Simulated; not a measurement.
# Infrared lines of K₂Se

K₂Se (space group Fm3̄m, No. 225); a = 7.451 Å. The modes were computed with LDA by linear response (a plane-wave cutoff of 1061 eV and 6 × 6 × 6 k-points). Each line is drawn with a width of 6 cm⁻¹, chosen for the plot; the lines are those of transverse modes, and the longitudinal ones of polar modes lie higher.

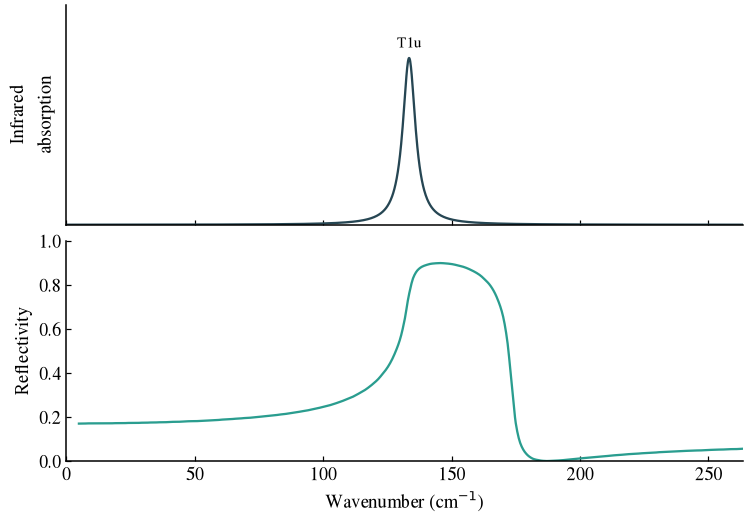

Of the 9 modes at the zone centre three are acoustic. The other 6 lie at two frequencies. Only the T1u mode at 133.5 cm⁻¹ shows in the infrared spectrum. The vibrations raise the dielectric constant from 3.43 (electrons alone) to 5.78. By the Lyddane–Sachs–Teller relation the longitudinal partner of the single infrared mode then lies at 173 cm⁻¹. More than 80 % of the light is reflected from about 135 to 165 cm⁻¹: the reststrahlen band. The reflectivity treats each mode as an oscillator whose damping is assumed to be 2 % of its frequency.

Run time: 69 s on 4 threads of Arm Neoverse V1, shared host (DFPT phonons, LDA, K2Se, 3 atoms, k-mesh 6×6×6, cutoff 1061.2 eV).
